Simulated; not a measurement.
Single-point calculation of LaYMg$_{4}$

LaYMg$_{4}$ (6 atoms in the cell), computed with DFT PBEsol, scalar-relativistic, plane waves, PAW, no spin polarisation.

The structure derives from a Materials Project entry.

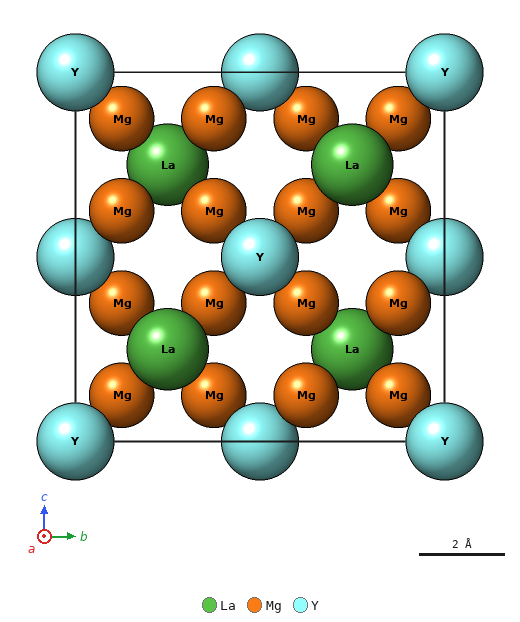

*The structure (spheres-only view of the cell 4 times as large as that of the calculation, set on its symmetry axes, along the a axis). An atom can appear more than once, as a periodic image.*

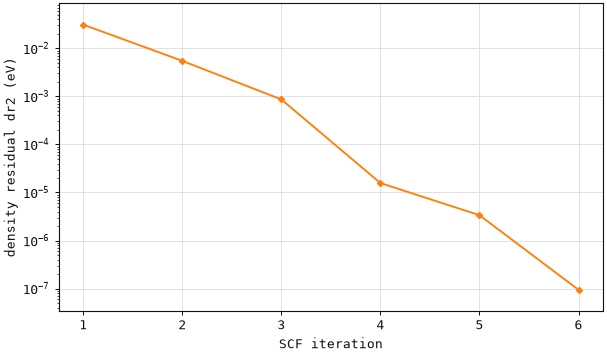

*Convergence of the self-consistent field: density residual dr2 against the SCF iteration.*

The residual falls at every step.

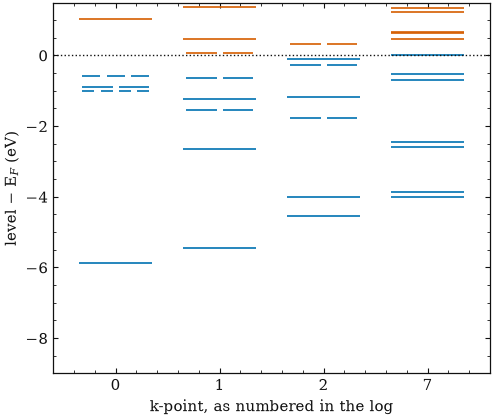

*Kohn–Sham levels near the Fermi level (dotted) at the few k-points that the log prints; levels within 0.02 eV of each other stand side by side.*

The system is metallic on the full mesh.

The input and output of the run follow.

## Input
```yaml
crystal:
  lattice:
    - [0.0, 4.34731718, 4.34731718]
    - [4.34731718, 0.0, 4.34731718]
    - [4.34731718, 4.34731718, 0.0]
  atoms:
    - { symbol: La, position: [0.25, 0.25, 0.25] }
    - { symbol: Mg, position: [0.62511767, 0.12464699, 0.62511767] }
    - { symbol: Mg, position: [0.62511767, 0.62511767, 0.12464699] }
    - { symbol: Mg, position: [0.62511767, 0.62511767, 0.62511767] }
    - { symbol: Mg, position: [0.12464699, 0.62511767, 0.62511767] }
    - { symbol: "Y", position: [0.0, 0.0, 0.0] }
basis:
  ecutwfc: 420
kpoints:
  mp_grid: { grid: [4, 4, 4] }
hamiltonian:
  xc: pbesol
scf:
  occupations: { method: gaussian, width: 0.1 }
output:
  forces: true
  stress: true
  eigenvalues: true
```

Run as:
```bash
dft run input.yaml --threads 8 --pin off --max-ram 14336MiB --backend cpu --events-out ev --progress --plain --runs-dir out
```

## Log
```
Engine: dft, aarch64-unknown-linux-gnu
Pseudopotentials: kind: paw
Pseudopotential: La, paw, valence charge 11, recommended cutoff 420 eV (normal), La.paw
Pseudopotential: Mg, paw, valence charge 10, recommended cutoff 420 eV (normal), Mg.paw
Pseudopotential: Y, paw, valence charge 11, recommended cutoff 420 eV (normal), Y.paw
Functional definition: PBEsol
  exchange = pbesol_x
  correlation = pbesol_c
Crystal: 6 atoms, lattice volume = 164.321 Å³
Basis set: ecut = 420 eV, 3215 PW (Γ), exchange–correlation on 90×90×90 points (8 copies of the dense FFT grid, shifted against one another)
Bands: 38, of which v1, the nominal top of the filled ones, is band 31 counted from 1 (30 counted from 0)
Symmetry: 24 space group operations
Space group: F-43m (ITA 216), of the structure as read, at distance tolerance 5.5e-5 Å
k-points: 8 of 64 (time reversal used)
Non-local potential: La, projectors of the file, l = 0: 3, l = 1: 2, l = 2: 2, l = 3: 3
Non-local potential: Mg, projectors of the file, l = 0: 3, l = 1: 2, l = 2: 1
Non-local potential: Y, projectors of the file, l = 0: 3, l = 1: 2, l = 2: 2, l = 3: 1
PAW form: soft (Blöchl's): semilocal exchange-correlation on the pseudo side does not see the compensation charge
PAW frozen core: La, regenerated for the run's functional, and the local potential with it (the file was generated under x = pbe(κ = 0.804, μ = 0.2195149727645171), c = pbe(β = 0.06672455060314922))
PAW frozen core: Mg, regenerated for the run's functional, and the local potential with it (the file was generated under x = pbe(κ = 0.804, μ = 0.2195149727645171), c = pbe(β = 0.06672455060314922))
PAW frozen core: Y, regenerated for the run's functional, and the local potential with it (the file was generated under x = pbe(κ = 0.804, μ = 0.2195149727645171), c = pbe(β = 0.06672455060314922))
PAW one-centre angular grid: La, 590 points (default); XC on 64 Gauss nodes
PAW one-centre angular grid: Mg, 110 points (default); XC on 64 Gauss nodes
PAW one-centre angular grid: Y, 590 points (default); XC on 64 Gauss nodes
Initial density: superposition of atomic densities (neutral atoms: chi_scale 0, normalization atom), corrected by the library's trained network
Initial wavefunctions: pseudopotential atomic-orbital guess
Functional: x = pbesol(κ = 0.804, μ = 0.12345679012345678), c = pbesol(β = 0.046)
SCF iter   1: F=—  HF=-17605.037219 eV  |F-HF|=—  |Δ(HF+E_count)|=         —  Δρ=2.90e-3  dr2=3.11e-2  ethr=1.77e-3  ⟨swp⟩=6.8  Hψ=1247  notcnv=0
preconditioner: auto → Kerker (q_TF=auto, 2.319 Å⁻¹)  [metal: Δε(μ)=0.046 eV  Ē_g=2.918 eV  σ=0.100 eV  W_gap=0.25  n_scr=26 (ndim 8)  ℏωp=10.8 eV  f_vac=0.000  D(μ)=9.10/eV (n_scr^D=88)]
SCF iter   2: F=—  HF=-17605.033640 eV  |F-HF|=—  |Δ(HF+E_count)|=   3.58e-3  Δρ=1.24e-3  dr2=5.48e-3  ethr=5.01e-5  ⟨swp⟩=2.8  Hψ=518  notcnv=0  defer=7
SCF iter   3: F=—  HF=-17605.032704 eV  |F-HF|=—  |Δ(HF+E_count)|=   9.36e-4  Δρ=4.47e-4  dr2=8.62e-4  ethr=8.84e-6  ⟨swp⟩=2.0  Hψ=354  notcnv=0  defer=7
SCF iter   4: F=—  HF=-17605.032521 eV  |F-HF|=—  |Δ(HF+E_count)|=   1.83e-4  Δρ=7.70e-5  dr2=1.57e-5  ethr=1.39e-6  ⟨swp⟩=2.0  Hψ=371  notcnv=0  defer=7
SCF iter   5: F=—  HF=-17605.032580 eV  |F-HF|=—  |Δ(HF+E_count)|=   5.94e-5  Δρ=3.59e-5  dr2=3.36e-6  ethr=2.53e-8  ⟨swp⟩=2.2  Hψ=464  notcnv=0  defer=7
SCF iter   6: F=-17605.032580 eV  HF=-17605.032580 eV  |F-HF|=2.95e-8  |Δ(HF+E_count)|=   3.36e-7  Δρ=6.27e-6  dr2=9.42e-8  ethr=1.61e-10  ⟨swp⟩=8.8  Hψ=1533  notcnv=0
SCF 1 converged in 6 iterations: F = -17605.032580 eV  dr2 = 9.42e-8
  greatest PAW one-centre occupation: 1.000 electrons in one spin orbital (limit 2), on the Mg atom at site 4 (counted from 0), in its partial waves of l = 0
SCF converged after 6 iterations
Free energy (F): -17605.032580 eV
Harris-Foulkes:  -17605.032580 eV  (|F-HF|=2.95e-8)
Internal energy: -17604.986836 eV  (E = F + TS)
E sigma→0 (E₀):  -17605.009708 eV
Entropy (-TS):   -0.045744 eV (-7.624 meV/atom)
Fermi energy:    7.338891 eV
--- Per-component energies (eV) ---
  E_band       = -1575.345882
  E_kinetic    = 793.072193
  E_local      = -7598.003249  (includes V_loc(G=0)·N_el)
  E_nonlocal   = 533.467131
  E_hartree    = 2705.059484
  E_xc         = -420.608151
  E_vxc        = -488.635337  (∫ρ·V_xc dr)
  E_paw        = -9226.255032  (= ΣΔE_a)
  E_vpaw       = -225.376118  (= ΣTr[D̂ρ^β])
  E_aug_tail   = -0.000005  (compensation charges beyond the density's cutoff)
  E_ewald      = -4392.272938
  E_core_change = 0.553731  (= ΣΔE_core)
  E_smearing   = -0.045744  (= −TS)
  E_closure    = 0.000000  (closes the sum)
  Σ components = -17605.032580   (vs F -17605.032580, Δ=0.00e0)
--- Forces (eV/Å), atoms counted from 1 ---
  atom   1  La    -0.00000000     0.00000000     0.00000000
  atom   2  Mg     0.00560799    -0.00560799     0.00560799
  atom   3  Mg     0.00560799     0.00560799    -0.00560799
  atom   4  Mg    -0.00560799    -0.00560799    -0.00560799
  atom   5  Mg    -0.00560799     0.00560799     0.00560799
  atom   6  Y      0.00000000     0.00000000     0.00000000
  max |Σ_I F_I| component: 6.30e-17 eV/Å
--- Stress (GPa, compression-positive) ---
       -1.528763      -0.000000      -0.000000
        0.000000      -1.528763       0.000000
        0.000000       0.000000      -1.528763
  P = ⅓ Tr σ = -1.5288 GPa (-15.288 kbar)
--- Band table (eV; the first three rows and the last of 8) ---
  k-point 0: bands = ["-67.8408", "-67.8374", "-67.8374", "-67.8374", "-35.7898", "-34.8322", "-34.8000", "-34.8000", "-34.8000", "-34.7739", "-34.7739", "-34.7680", "-34.7680", "-34.7680", "-34.7598", "-34.7598", "-34.7598", "-25.5672", "-15.7749", "-15.7749", "-15.7749", "-9.2540", "-9.2540", "-9.2540", "1.4671", "6.3268", "6.3268", "6.3268", "6.3362", "6.4429", "6.4429", "6.7489", "6.7489", "6.7489", "8.3680", "8.9268", "8.9268", "8.9268"]
  k-point 1: bands = ["-67.8405", "-67.8378", "-67.8374", "-67.8374", "-35.7898", "-34.8285", "-34.8018", "-34.7991", "-34.7991", "-34.7730", "-34.7730", "-34.7699", "-34.7680", "-34.7680", "-34.7615", "-34.7615", "-34.7598", "-25.5672", "-15.7752", "-15.7752", "-15.7751", "-9.2602", "-9.2541", "-9.2541", "1.8881", "4.7018", "5.8087", "5.8087", "6.1041", "6.7115", "6.7115", "7.3985", "7.3985", "7.8051", "8.7224", "8.9029", "8.9029", "8.9733"]
  k-point 2: bands = ["-67.8400", "-67.8383", "-67.8374", "-67.8374", "-35.7898", "-34.8237", "-34.8047", "-34.7983", "-34.7983", "-34.7718", "-34.7717", "-34.7717", "-34.7681", "-34.7681", "-34.7636", "-34.7636", "-34.7598", "-25.5672", "-15.7754", "-15.7754", "-15.7753", "-9.2663", "-9.2542", "-9.2542", "2.7965", "3.3324", "5.5755", "5.5755", "6.1579", "7.0785", "7.0785", "7.2434", "7.6739", "7.6739", "8.8682", "8.8934", "8.8934", "8.9455"]
  k-point 7: bands = ["-67.8391", "-67.8391", "-67.8374", "-67.8374", "-35.7899", "-34.8147", "-34.8144", "-34.7966", "-34.7966", "-34.7727", "-34.7726", "-34.7694", "-34.7693", "-34.7656", "-34.7655", "-34.7629", "-34.7629", "-25.5671", "-15.7764", "-15.7760", "-15.7740", "-9.2632", "-9.2599", "-9.2553", "3.3234", "3.4622", "4.7430", "4.8977", "6.6467", "6.8262", "7.3383", "7.8080", "7.9795", "8.0019", "8.5562", "8.6777", "8.8179", "8.8650"]
```

## Summary

| quantity | value |
| --- | --- |
| outcome | converged |
| space group (tolerance 0.01 Å) | F-43m (216) |
| electrons treated | 62 |
| free energy | −17605.0326 eV |
| Fermi energy | 7.339 eV |
| gap on the k-point mesh | none (metallic) |
| pressure | −1.53 GPa |
| largest force (length of the vector) | 0.010 eV/Å |
| hardware | 8 threads of Arm Neoverse V1, 24 GiB of memory available, shared host |
| wall time | 0.86 s (CPU time 4.7 s) |
| peak memory | 0.55 GiB |
